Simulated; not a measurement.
Run report: CH₄F₂Si, single-point calculation

System: CH₄F₂Si.
Method: RKS PBE0-D4/def2-TZVPP.

The geometry is the product side of a reaction. The reaction was set up to form H2–H4 and to break Si1–H2 and C3–H4 (atoms counted from 1 in the order of the input); sticks are drawn by distance alone. The geometry comes from this level: PBE0-D4/def2-TZVP.

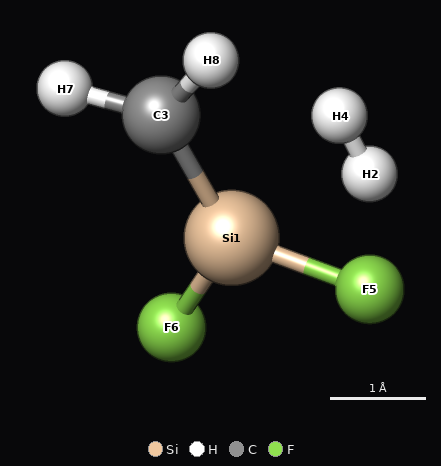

The structure (ball-and-stick view, seen at a tilt; atoms are numbered from 1 in the order of the input).

## Summary

- outcome: converged
- total energy: −14407.9177 eV
- mean-field energy: −14407.8092 eV
- dispersion energy: −0.1084 eV
- SCF solution under orbital rotations: stable
- HOMO: −6.68 eV
- LUMO: −0.64 eV
- hardware: 2 threads of AMD EPYC, 15 GiB of memory available, shared host
- wall time: 1.1 s (CPU time 2 s)
- peak memory: 0.4 GiB

## Input
```yaml
crystal:
  periodic: [false, false, false]
  atoms:
    - {symbol: Si, position_ang: [-0.452478, 0.540044, 0.199024]}
    - {symbol: H, position_ang: [0.142362, -1.951898, 1.555317]}
    - {symbol: C, position_ang: [0.362594, 0.766079, -1.244317]}
    - {symbol: H, position_ang: [0.528795, -1.906175, 0.914553]}
    - {symbol: F, position_ang: [0.022466, 0.992896, 1.629887]}
    - {symbol: F, position_ang: [-1.864970, -0.128473, 0.388715]}
    - {symbol: H, position_ang: [-0.064630, 0.430813, -2.179078]}
    - {symbol: H, position_ang: [1.325760, 1.256712, -1.264001]}
basis:
  gaussian: {orbitals: def2-TZVPP}
hamiltonian: {xc: pbe0, dispersion: d4}
output: {orbitals: {seedname: orbitals}}
```

Launch command:
```bash
dft run in.yaml --threads 2 --pin off --events-out ev --progress --plain --max-ram 4352MiB
```

## What the program printed
```
Functional definition: PBE0
  name "PBE0"
  cite "Adamo & Barone, J. Chem. Phys. 110, 6158 (1999) doi:10.1063/1.478522"
  cite "Perdew, Burke & Ernzerhof, Phys. Rev. Lett. 77, 3865 (1996) doi:10.1103/PhysRevLett.77.3865"
  parent pbe
  parameter a = 0.25
  parameter kappa = 0.804
  parameter beta = 0.06672455060314922
  exchange = (1 - a)*pbe_x(kappa = kappa, mu = beta*pi^2/3) + a*exact_x
  correlation = pbe_c(beta = beta)
1019 factors; their error is unknown
mean field evaluation 1: about -14398.3213 eV, gradient 6.8e1 eV
mean field evaluation 2: about -14386.4399 eV, gradient 8.8e1 eV
mean field evaluation 4: about -14407.6731 eV, gradient 8.1e0 eV
mean field evaluation 8: about -14407.8091 eV, gradient 2.6e-1 eV
mean field evaluation 16: about -14407.8092 eV, gradient 1.3e-5 eV
mean field -14407.80920267 eV, -529.4772222343 hartree, gradient 1.3e-5 eV, S^2 0.000000; 0 other end points of the search recorded, 0 dependent functions left out
reference -14407.80922991 eV, -529.4772232355 hartree; 21, 21 occupied and 170, 170 virtual orbitals, 1019 factors
Total energy: -14407.91766715 eV, -529.4812082306 hartree
```

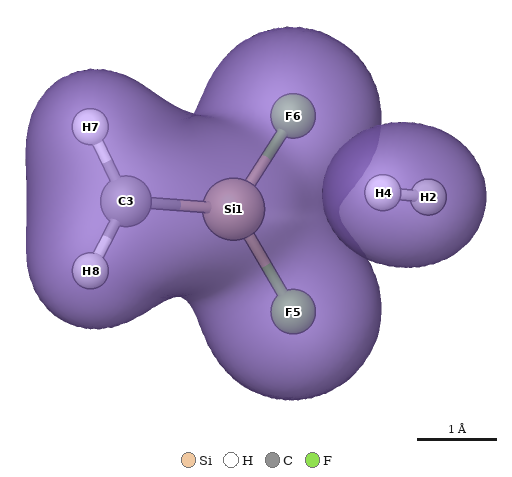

Isosurface of the total electron density at 0.1 e/Å³ (purple), seen from the side. At this value the surface falls into two separate pieces. It is pinched off along the Si···H (2.73 Å) contacts. On the grid the lowest density along these lines, outside the cores, is 0.07 e/Å³ (Si···H, 2.73 Å), 1 e/Å³ (Si–F, 1.57 Å), 1.1 e/Å³ (C–Si, 1.67 Å) and 1.8 e/Å³ (H–H, 0.75 Å).

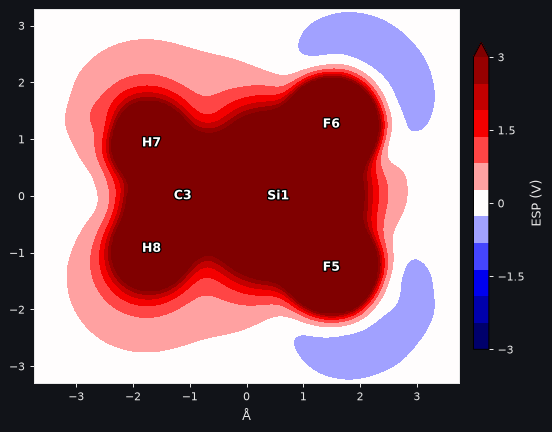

Electrostatic potential on the plane of atoms F5, Si1 and F6. Atoms in the plane: Si, C, F and H.

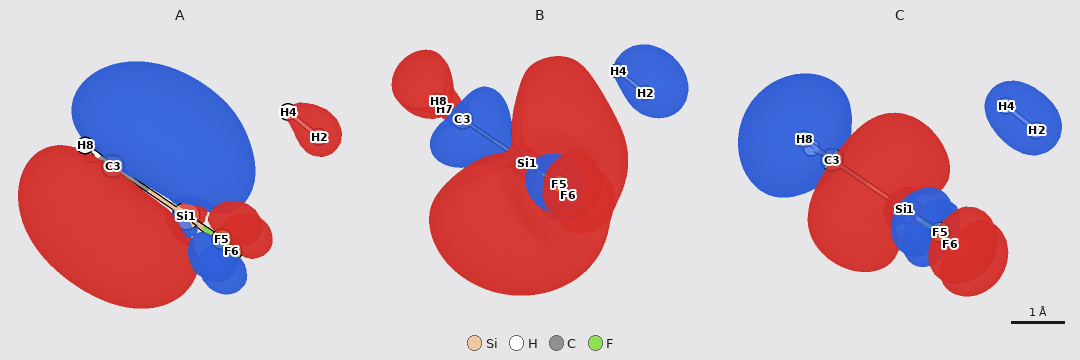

Three frontier orbitals at ±0.06 Å⁻³ᐟ² (red and blue are the two phases). C is the HOMO−1 (−11.21 eV). Its weight (Hirshfeld) is mainly on C3 (45 %), Si1 (25 %), H7 (10 %) and H8 (10 %). A is the HOMO (−6.68 eV). B is the LUMO (−0.64 eV). It lies mainly on Si1 (55 %), C3 (15 %), F6 (10 %) and F5 (10 %). The HOMO–LUMO gap is 6.04 eV between the orbital energies.

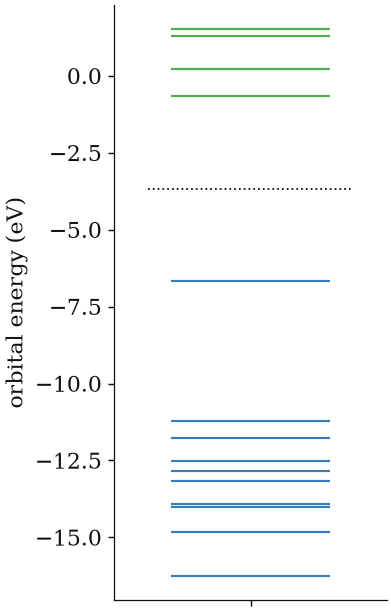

Orbital energies near the frontier; the dotted line parts filled from empty levels, and levels within 0.02 eV of each other stand side by side. Highest filled −6.68 eV, lowest empty −0.64 eV, 6.04 eV apart.
